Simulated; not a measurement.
# P on the O site in ZnO: how the atoms around it move

P on the O site in ZnO, a crystal with space group P6₃mc: charge state +1, in a supercell of 72 atoms. The atoms were relaxed with r²SCAN.

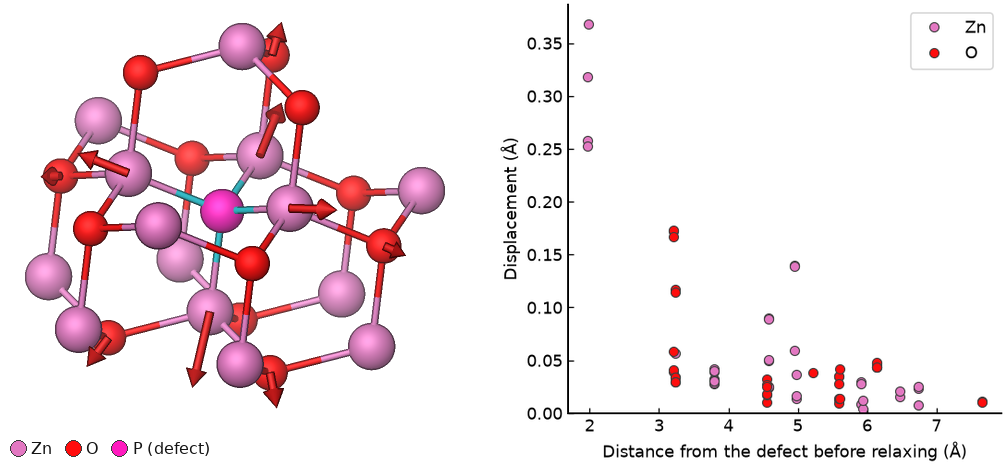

Left: the surroundings of the defect before relaxing, with arrows 4 times as long as the displacements. Right: how far each other atom moves.

The nearest neighbours of the P atom are four Zn. Their distance from it grows from 1.97 to 2.25 Å on average. The largest displacement of another atom is 0.37 Å; beyond 4.9 Å, half the shortest distance between a defect and its periodic image, no atom moves by more than 0.14 Å.

The run (relaxation of atoms, r2SCAN, Zn36PO35, 72 atoms, charge +1, k-mesh 1×1×1, cutoff 500 eV) took 5.7 min on 8 threads of Arm Neoverse V1, shared host.
